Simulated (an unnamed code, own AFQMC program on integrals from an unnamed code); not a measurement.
**SnO₂ (singlet): quantum Monte Carlo beside coupled cluster, def2-TZVP**

Aim: compute SnO₂ (singlet) with auxiliary-field quantum Monte Carlo on the same integrals as coupled cluster, and set the energies side by side.

Method: def2-TZVP, frozen cores; program: unnamed code, Gaussian basis, and an in-house AFQMC program on its integrals; all values are calculated.

The runs, in order: PBE (unrestricted); r2SCAN (unrestricted); PBE0 (unrestricted); CCSD(T) on RHF; B3LYP (unrestricted); wB97M-V (unrestricted); B2PLYP (unrestricted); CCSDT(Q) on RHF; CCSD(T) on RHF; CCSD(T) on RHF; Phaseless AFQMC, CISD trial on RHF; Phaseless AFQMC, single-determinant trial on RHF; UHF; CCSD(T) on UHF; CCSDT(Q) on UHF; Phaseless AFQMC, CISD trial on UHF.

12 further runs of the same task are left out: 3 that didn't finish, 9 set aside as unsound or not needed.

## (1) What is computed

The geometry is a PBE0/def2-TZVP stationary point (not a proven minimum). No spin-orbit coupling is included. Elements past krypton take def2 core potentials.

3 atoms, charge 0, spin multiplicity 1.

Atoms are counted from 1 here; the program's logs count them from 0.

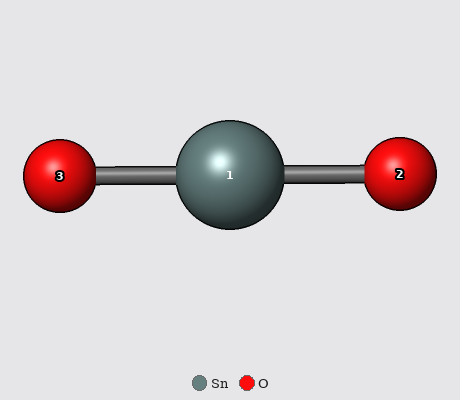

The structure; tin teal, oxygen red; atoms are numbered from 1 in the order of the file.

## (2) PBE (unrestricted)

in.yaml reads:

```yaml
crystal:
  periodic: [false, false, false]
  atoms:
    - {symbol: Sn, position_ang: [0.000000, 0.000000, 0.000000]}
    - {symbol: O, position_ang: [0.000000, 0.000000, -1.798700]}
    - {symbol: O, position_ang: [0.000000, 0.000000, 1.798700]}
basis:
  gaussian: {orbitals: def2-TZVP}
magnetization: {spin_polarized: true, initial_magnetization: 0}
hamiltonian: {xc: {name: PBE}}
output: {orbitals: {seedname: orbitals}}
```

Run with:

```bash
$ dft run in.yaml --threads 1 --pin off --events-out ev --progress --plain --max-ram 8192MiB --backend cpu
```

Log:

```text
Functional definition: PBE
  name "PBE"
  cite "Perdew, Burke & Ernzerhof, Phys. Rev. Lett. 77, 3865 (1996) doi:10.1103/PhysRevLett.77.3865"
  parent pbe
  parameter kappa = 0.804
  parameter beta = 0.06672455060314922
  exchange = pbe_x(kappa = kappa, mu = beta*pi^2/3)
  correlation = pbe_c(beta = beta)
690 factors; their error is unknown
mean field evaluation 1: about -9900.7551 eV, gradient 7.4e1 eV
mean field evaluation 2: about -9741.8921 eV, gradient 1.8e2 eV
mean field evaluation 4: about -9921.2252 eV, gradient 7.6e0 eV
mean field evaluation 8: about -9921.4615 eV, gradient 1.6e-1 eV
mean field evaluation 16: about -9921.4561 eV, gradient 5.6e-4 eV
mean field -9921.45608654 eV, -364.6067861758 hartree, gradient 3.2e-5 eV, S^2 0.000000; 0 other end points of the search recorded, 0 dependent functions left out
reference -9921.45612782 eV, -364.6067876928 hartree; 19, 19 occupied and 93, 93 virtual orbitals, 690 factors
Total energy: -9921.45612782 eV, -364.6067876928 hartree
```

It took 2.3 s on 1 thread of AMD EPYC 7R13 (Zen 3), shared host; peak memory 0.72 GiB.

From the report: ⟨S²⟩ of the determinant 0.000 (pure singlet: 0.00).

## (3) r2SCAN (unrestricted)

in.yaml, as its differences from that of step 2:

```diff
@@ -9,3 +9,2 @@
 magnetization: {spin_polarized: true, initial_magnetization: 0}
-hamiltonian: {xc: {name: PBE}}
-output: {orbitals: {seedname: orbitals}}
+hamiltonian: {xc: {name: r2SCAN}}
```

The command is unchanged.

Log:

```text
Functional definition: r2SCAN
  name "r2SCAN"
  cite "Furness, Kaplan, Ning, Perdew & Sun, J. Phys. Chem. Lett. 11, 8208 (2020) doi:10.1021/acs.jpclett.0c02405"
  cite "Furness, Kaplan, Ning, Perdew & Sun, J. Phys. Chem. Lett. 11, 9248 (2020) doi:10.1021/acs.jpclett.0c03077"
  parent r2scan
  parameter k0 = 0.174
  parameter k1 = 0.065
  parameter a1 = 4.9479
  exchange = r2scan_x(k0 = k0, k1 = k1, a1 = a1)
  correlation = r2scan_c
690 factors; their error is unknown
mean field evaluation 1: about -9907.1520 eV, gradient 6.9e1 eV
mean field evaluation 2: about -9778.5780 eV, gradient 1.6e2 eV
mean field evaluation 4: about -9925.3330 eV, gradient 6.3e0 eV
mean field evaluation 8: about -9925.4809 eV, gradient 3.9e-2 eV
mean field evaluation 16: about -9925.4735 eV, gradient 1.1e-5 eV
mean field -9925.47345709 eV, -364.7544218205 hartree, gradient 1.1e-5 eV, S^2 0.000000; 0 other end points of the search recorded, 0 dependent functions left out
reference -9925.47347437 eV, -364.7544224555 hartree; 19, 19 occupied and 93, 93 virtual orbitals, 690 factors
Total energy: -9925.47347437 eV, -364.7544224555 hartree
```

Run time: 4.3 s. Hardware: 1 thread of AMD EPYC 7R13 (Zen 3), shared host; peak memory 0.72 GiB.

From the report: ⟨S²⟩ of the determinant 0.000 (pure singlet: 0.00).

## (4) PBE0 (unrestricted)

in.yaml, as its differences from that of step 3:

```diff
@@ -9,2 +9,3 @@
 magnetization: {spin_polarized: true, initial_magnetization: 0}
-hamiltonian: {xc: {name: r2SCAN}}
+hamiltonian: {xc: {name: PBE0}}
+output: {orbitals: {seedname: orbitals}}
```

Launched as before.

Log:

```text
Functional definition: PBE0
  name "PBE0"
  cite "Adamo & Barone, J. Chem. Phys. 110, 6158 (1999) doi:10.1063/1.478522"
  cite "Perdew, Burke & Ernzerhof, Phys. Rev. Lett. 77, 3865 (1996) doi:10.1103/PhysRevLett.77.3865"
  parent pbe
  parameter a = 0.25
  parameter kappa = 0.804
  parameter beta = 0.06672455060314922
  exchange = (1 - a)*pbe_x(kappa = kappa, mu = beta*pi^2/3) + a*exact_x
  correlation = pbe_c(beta = beta)
763 factors; their error is unknown
mean field evaluation 1: about -9905.5228 eV, gradient 6.3e1 eV
mean field evaluation 2: about -9819.2295 eV, gradient 1.4e2 eV
mean field evaluation 4: about -9920.6558 eV, gradient 2.7e0 eV
mean field evaluation 8: about -9920.6764 eV, gradient 4.5e-2 eV
mean field evaluation 16: about -9920.7635 eV, gradient 7.1e-5 eV
mean field -9920.76347070 eV, -364.5813330134 hartree, gradient 7.1e-5 eV, S^2 0.000000; 0 other end points of the search recorded, 0 dependent functions left out
reference -9920.76350144 eV, -364.5813341431 hartree; 19, 19 occupied and 93, 93 virtual orbitals, 763 factors
Total energy: -9920.76350144 eV, -364.5813341431 hartree
```

Wall time 3 s (1 thread of AMD EPYC 7R13 (Zen 3), shared host); peak memory 0.72 GiB.

From the report: ⟨S²⟩ of the determinant 0.000 (pure singlet: 0.00).

## (5) CCSD(T) on RHF

in.yaml, as its differences from that of step 4:

```diff
@@ -8,4 +8,3 @@
   gaussian: {orbitals: def2-TZVP}
-magnetization: {spin_polarized: true, initial_magnetization: 0}
-hamiltonian: {xc: {name: PBE0}}
-output: {orbitals: {seedname: orbitals}}
+magnetization: {spin_polarized: false}
+correlation: {method: ccsd_t, electrons: outside_noble_gas, hamiltonian_folder: ham}
```

Run with:

```bash
$ dft run in.yaml --threads 1 --pin off --events-out ev --progress --plain --max-ram 24576MiB --backend cuda --devices 0, --max-vram 18GiB
```

Log, cut to the lines that bear on the results:

```text
Functional definition: HF
  name "HF"
  cite "Fock, Z. Phys. 61, 126 (1930) doi:10.1007/BF01340294"
  parent pbe
[...]
886 factors; integrals over basis functions are off by at most 1.3e-3 eV
[...]
mean field -9878.35242994 eV, -363.0227560127 hartree, gradient 3.1e-6 eV, S^2 0.000000; 0 other end points of the search recorded, 0 dependent functions left out; unrestricted orbitals would lower it
11 core orbitals not correlated: weight in the atoms' cores, before any rotation towards them, 0.829 or more for the frozen orbitals, at most 0.164 for the correlated occupied ones
reference -9878.35242994 eV, -363.0227560127 hartree; 8, 8 occupied and 93, 93 virtual orbitals, 886 factors
second order -16.41711316 eV of doubles, -0.00000000 eV of singles
cycle   1  -14.70005493 eV  change     1.7e0 eV  update   2.2e-1
[...]
cycle  11  -15.73194424 eV  change    1.6e-5 eV  update   1.3e-5
perturbative correction -0.93975203 eV, -0.0345352501 hartree
Total energy: -9895.02412622 eV, -363.6354295502 hartree
```

Wall time 13 s (1 × NVIDIA H100 80GB HBM3 with 1 thread of AMD EPYC 7R13 (Zen 3), shared host); peak host memory 0.79 GiB.

From the report: correlation -16.6717 eV; T1 0.034; largest double amplitude 0.08.

This run also writes the integrals to the folder ham.

## (6) B3LYP (unrestricted)

in.yaml, as its differences from that of step 5:

```diff
@@ -8,3 +8,3 @@
   gaussian: {orbitals: def2-TZVP}
-magnetization: {spin_polarized: false}
-correlation: {method: ccsd_t, electrons: outside_noble_gas, hamiltonian_folder: ham}
+magnetization: {spin_polarized: true, initial_magnetization: 0}
+hamiltonian: {xc: {name: B3LYP}}
```

Run with:

```bash
$ dft run in.yaml --threads 1 --pin off --events-out ev --progress --plain --max-ram 8192MiB --backend cpu
```

Log, cut to the lines that bear on the results:

```text
Functional definition: B3LYP
  name "B3LYP"
  cite "Stephens, Devlin, Chabalowski & Frisch, J. Phys. Chem. 98, 11623 (1994) doi:10.1021/j100096a001"
  cite "Becke, Phys. Rev. A 38, 3098 (1988) doi:10.1103/PhysRevA.38.3098"
  cite "Lee, Yang & Parr, Phys. Rev. B 37, 785 (1988) doi:10.1103/PhysRevB.37.785"
  cite "Vosko, Wilk & Nusair, Can. J. Phys. 58, 1200 (1980) doi:10.1139/p80-159"
[...]
734 factors; their error is unknown
[...]
mean field -9927.01575118 eV, -364.8111000828 hartree, gradient 3.1e-5 eV, S^2 0.000000; 0 other end points of the search recorded, 0 dependent functions left out
reference -9927.01596239 eV, -364.8111078448 hartree; 19, 19 occupied and 93, 93 virtual orbitals, 734 factors
Total energy: -9927.01596239 eV, -364.8111078448 hartree
```

Wall time 2.8 s (1 thread of AMD EPYC 7R13 (Zen 3), shared host); peak memory 0.72 GiB.

From the report: ⟨S²⟩ of the determinant 0.000 (pure singlet: 0.00).

## (7) wB97M-V (unrestricted)

in.yaml, as its differences from that of step 6:

```diff
@@ -9,2 +9,3 @@
 magnetization: {spin_polarized: true, initial_magnetization: 0}
-hamiltonian: {xc: {name: B3LYP}}
+hamiltonian: {xc: {name: wB97M-V}}
+output: {orbitals: {seedname: orbitals}}
```

The command is unchanged.

Log, cut to the lines that bear on the results:

```text
Functional definition: wB97M-V
  name "wB97M-V"
  cite "Mardirossian & Head-Gordon, J. Chem. Phys. 144, 214110 (2016) doi:10.1063/1.4952647"
  cite "Becke, J. Chem. Phys. 107, 8554 (1997) doi:10.1063/1.475007"
  cite "Vydrov & Van Voorhis, J. Chem. Phys. 133, 244103 (2010) doi:10.1063/1.3521275"
  # Of w^i u^j: cxij and so on, Table III.
[...]
  gx(w, u) = 1 - cx + cx01*u + cx10*w
  gss(w, u) = css00 + css04*u^4 + css10*w + css20*w^2 + css43*w^4*u^3
  gos(w, u) = cos00 + cos10*w + (cos20 + cos21*u)*w^2 + (cos60 + cos61*u)*w^6
[...]
      + integral(e_c_pw_mod_opposite_spin*gos(b97_w_opposite, b97_u_opposite)) + vv10(b, c)
734 factors; their error is unknown
141 factors; integrals over basis functions are off by at most 2.5e-5 eV
[...]
mean field -9922.59086129 eV, -364.6484883788 hartree, gradient 4.7e-5 eV, S^2 0.000000; 0 other end points of the search recorded, 0 dependent functions left out
reference -9922.59091089 eV, -364.6484902013 hartree; 19, 19 occupied and 93, 93 virtual orbitals, 734 factors
Total energy: -9922.59091089 eV, -364.6484902013 hartree
```

Wall time 8.5 s (1 thread of AMD EPYC 7R13 (Zen 3), shared host); peak memory 0.72 GiB.

From the report: ⟨S²⟩ of the determinant 0.000 (pure singlet: 0.00).

## (8) B2PLYP (unrestricted)

in.yaml, as its differences from that of step 7:

```diff
@@ -9,3 +9,3 @@
 magnetization: {spin_polarized: true, initial_magnetization: 0}
-hamiltonian: {xc: {name: wB97M-V}}
-output: {orbitals: {seedname: orbitals}}
+hamiltonian: {xc: {name: B2PLYP}}
+correlation: {electrons: outside_noble_gas}
```

The command is unchanged.

Log, cut to the lines that bear on the results:

```text
Functional definition: B2PLYP
  name "B2PLYP"
  cite "Grimme, J. Chem. Phys. 124, 034108 (2006) doi:10.1063/1.2148954"
  cite "Becke, Phys. Rev. A 38, 3098 (1988) doi:10.1103/PhysRevA.38.3098"
  cite "Lee, Yang & Parr, Phys. Rev. B 37, 785 (1988) doi:10.1103/PhysRevB.37.785"
[...]
886 factors; integrals over basis functions are off by at most 1.3e-3 eV
[...]
mean field -9909.65331149 eV, -364.1730421930 hartree, gradient 7.8e-6 eV, S^2 0.000000; 4 other end points of the search recorded, 0 dependent functions left out
11 core orbitals not correlated: weight in the atoms' cores, before any rotation towards them, 0.847 or more for the frozen orbitals, at most 0.146 for the correlated occupied ones
reference -9909.65344277 eV, -364.1730470176 hartree; 8, 8 occupied and 93, 93 virtual orbitals, 886 factors
second order -21.34592181 eV of doubles, -0.00000000 eV of singles
Total energy: -9915.41684166 eV, -364.3848480202 hartree
```

Run time: 11 s. Hardware: 1 thread of AMD EPYC 7R13 (Zen 3), shared host; peak memory 0.72 GiB.

From the report: ⟨S²⟩ of the determinant 0.000 (pure singlet: 0.00).

## (9) CCSDT(Q) on RHF

in.yaml, as its differences from that of step 8:

```diff
@@ -8,4 +8,3 @@
   gaussian: {orbitals: def2-TZVP}
-magnetization: {spin_polarized: true, initial_magnetization: 0}
-hamiltonian: {xc: {name: B2PLYP}}
-correlation: {electrons: outside_noble_gas}
+magnetization: {spin_polarized: false}
+correlation: {method: ccsdt_q, electrons: outside_noble_gas}
```

Run with:

```bash
$ dft run in.yaml --threads 1 --pin off --events-out ev --progress --plain --max-ram 24576MiB --backend cuda --devices 0, --max-vram 18GiB
```

Log, cut to the lines that bear on the results:

```text
Functional definition: HF
  name "HF"
  cite "Fock, Z. Phys. 61, 126 (1930) doi:10.1007/BF01340294"
  parent pbe
[...]
1592 factors; integrals over basis functions are off by at most 1.8e-7 eV
[...]
mean field -9878.35248461 eV, -363.0227580216 hartree, gradient 2.7e-6 eV, S^2 0.000000; 0 other end points of the search recorded, 0 dependent functions left out; unrestricted orbitals would lower it
11 core orbitals not correlated: weight in the atoms' cores, before any rotation towards them, 0.829 or more for the frozen orbitals, at most 0.164 for the correlated occupied ones
reference -9878.35248461 eV, -363.0227580216 hartree; 8, 8 occupied and 93, 93 virtual orbitals, 1592 factors
second order -16.41713150 eV of doubles, -0.00000000 eV of singles
cycle   1  -14.70005959 eV  change     1.7e0 eV  update   2.4e-1
[...]
cycle  19  -16.66573028 eV  change   -9.4e-7 eV  update   7.1e-7
perturbative correction -0.13531009 eV, -0.0049725542 hartree
Total energy: -9895.15352498 eV, -363.6401848671 hartree
```

It took 33 s on 1 × NVIDIA H100 80GB HBM3 with 1 thread of AMD EPYC 7R13 (Zen 3), shared host; peak host memory 0.84 GiB.

From the report: correlation -16.8010 eV; T1 0.037; largest double amplitude 0.11.

## (10) CCSD(T) on RHF

in.yaml, as its differences from that of step 9:

```diff
@@ -7,4 +7,4 @@
 basis:
-  gaussian: {orbitals: def2-TZVP}
+  gaussian: {orbitals: def2-TZVPP}
 magnetization: {spin_polarized: false}
-correlation: {method: ccsdt_q, electrons: outside_noble_gas}
+correlation: {method: ccsd_t, electrons: outside_noble_gas}
```

Same command.

Log, cut to the lines that bear on the results:

```text
Functional definition: HF
  name "HF"
  cite "Fock, Z. Phys. 61, 126 (1930) doi:10.1007/BF01340294"
  parent pbe
[...]
886 factors; integrals over basis functions are off by at most 1.3e-3 eV
[...]
mean field -9878.35242994 eV, -363.0227560127 hartree, gradient 3.1e-6 eV, S^2 0.000000; 0 other end points of the search recorded, 0 dependent functions left out; unrestricted orbitals would lower it
11 core orbitals not correlated: weight in the atoms' cores, before any rotation towards them, 0.829 or more for the frozen orbitals, at most 0.164 for the correlated occupied ones
reference -9878.35242994 eV, -363.0227560127 hartree; 8, 8 occupied and 93, 93 virtual orbitals, 886 factors
second order -16.41711316 eV of doubles, -0.00000000 eV of singles
cycle   1  -14.70005493 eV  change     1.7e0 eV  update   2.2e-1
[...]
cycle  11  -15.73194424 eV  change    1.6e-5 eV  update   1.3e-5
perturbative correction -0.93975203 eV, -0.0345352501 hartree
Total energy: -9895.02412622 eV, -363.6354295502 hartree
```

Wall time 14 s (1 × NVIDIA H100 80GB HBM3 with 1 thread of AMD EPYC 7R13 (Zen 3), shared host); peak host memory 0.79 GiB.

From the report: correlation -16.6717 eV; T1 0.034; largest double amplitude 0.08.

## (11) CCSD(T) on RHF

in.yaml, as its differences from that of step 10:

```diff
@@ -7,3 +7,3 @@
 basis:
-  gaussian: {orbitals: def2-TZVPP}
+  gaussian: {orbitals: "def2-QZVPP.json"}
 magnetization: {spin_polarized: false}
```

Launched as before.

Log, cut to the lines that bear on the results:

```text
Functional definition: HF
  name "HF"
  cite "Fock, Z. Phys. 61, 126 (1930) doi:10.1007/BF01340294"
  parent pbe
[...]
1262 factors; integrals over basis functions are off by at most 1.0e-3 eV
[...]
mean field -9878.63297092 eV, -363.0330657035 hartree, gradient 1.6e-6 eV, S^2 0.000000; 0 other end points of the search recorded, 0 dependent functions left out; unrestricted orbitals would lower it
11 core orbitals not correlated: weight in the atoms' cores, before any rotation towards them, 0.828 or more for the frozen orbitals, at most 0.165 for the correlated occupied ones
reference -9878.63297092 eV, -363.0330657035 hartree; 8, 8 occupied and 177, 177 virtual orbitals, 1262 factors
second order -17.64395189 eV of doubles, -0.00000000 eV of singles
cycle   1  -15.73313541 eV  change     1.9e0 eV  update   2.1e-1
[...]
cycle  11  -16.77903751 eV  change    1.6e-5 eV  update   1.4e-5
perturbative correction -1.04083932 eV, -0.0382501396 hartree
Total energy: -9896.45284775 eV, -363.6879340983 hartree
```

It took 18 s on 1 × NVIDIA H100 80GB HBM3 with 1 thread of AMD EPYC 7R13 (Zen 3), shared host; peak host memory 0.8 GiB.

From the report: correlation -17.8199 eV; T1 0.033; largest double amplitude 0.07.

## (12) Phaseless AFQMC, CISD trial on RHF

It reads the integrals that the CCSD(T) run on this determinant wrote.

Run with:

```bash
$ afqmc ham --method phaseless --trial cisd --walkers 3600 --populations 20 --least-time 60 --time-step 0.005 --steps-per-block 50 --equilibration-blocks 28 --max-blocks 4000 --target-error 0.00024 --factor-cut 1e-05 --seed 9614 --release-times 0.24,0.51,0.99,1.5 --release-step 0.03 --release-every 4 --taylor-order 6
```

Log:

```text
orbitals 101  electrons 8 8  factors 793 of 886
reference energy -363.02275601 Eh
CCSD correlation -0.57813893 Eh in 13 cycles, weight of the determinant in the CISD state 0.8089
energy of the start -363.600912 Eh
 block  time / (1/Eh)  mean weight  energy / Eh
     1     0.250  0.9997  -363.593435
     2     0.500  1.0005  -363.605302
     3     0.750  0.9998  -363.615791
     4     1.000  1.0000  -363.623153
     5     1.250  0.9991  -363.623552
     6     1.500  0.9998  -363.625349
     7     1.750  1.0003  -363.632698
     8     2.000  1.0000  -363.633823
     9     2.250  1.0003  -363.629869
    10     2.500  1.0005  -363.630379
    13     3.250  0.9997  -363.635182
    17     4.250  1.0002  -363.639514
    21     5.250  1.0000  -363.634714
    25     6.250  0.9998  -363.635869
    29     7.250  0.9999  -363.635862
    33     8.250  0.9998  -363.638746
    37     9.250  0.9991  -363.638980
    41    10.250  1.0000  -363.633918
    45    11.250  1.0007  -363.646638
    49    12.250  0.9999  -363.635393
    53    13.250  0.9998  -363.638853
    57    14.250  0.9999  -363.638834
    61    15.250  0.9998  -363.634966
    65    16.250  0.9998  -363.634704
    69    17.250  0.9994  -363.634792
    73    18.250  1.0006  -363.636217
    77    19.250  0.9997  -363.637297
    81    20.250  0.9996  -363.639895
    85    21.250  0.9988  -363.638908
    89    22.250  1.0004  -363.641185
    93    23.250  1.0002  -363.641544
    97    24.250  1.0001  -363.639254
   101    25.250  0.9995  -363.643109
   105    26.250  1.0000  -363.634915
   109    27.250  1.0006  -363.637123
   113    28.250  0.9996  -363.639329
   117    29.250  1.0002  -363.636667
   121    30.250  1.0001  -363.633093
   125    31.250  1.0008  -363.636623
   129    32.250  1.0004  -363.638146
   133    33.250  1.0008  -363.632211
   137    34.250  1.0001  -363.636710
   141    35.250  1.0002  -363.640045
   145    36.250  0.9998  -363.628754
   149    37.250  0.9998  -363.639226
   153    38.250  1.0000  -363.636532
   157    39.250  1.0000  -363.638938
   161    40.250  0.9996  -363.637173
   165    41.250  0.9998  -363.640447
   169    42.250  0.9998  -363.635326
   173    43.250  0.9997  -363.638390
   177    44.250  0.9993  -363.631552
   181    45.250  0.9999  -363.635473
error from the spread of 20 populations
released: time / (1/Eh)  energy / Eh  error  mean overlap
  0.24  -363.637394  0.000551  0.9985
  0.51  -363.638320  0.000343  0.9942
  0.99  -363.638107  0.000484  0.9878
  1.50  -363.638868  0.000717  0.9838
energy -363.637263 +/- 0.000442 Eh
```

Energy -9895.0740 ± 0.0120 eV. Caveats: constraint bias not in the error; error above the target.

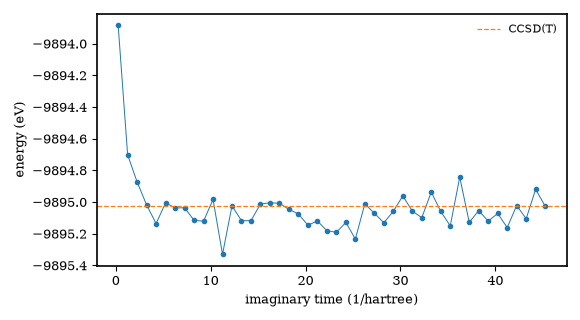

Block energies along the walk.

(Continued in part 2 of 2.)
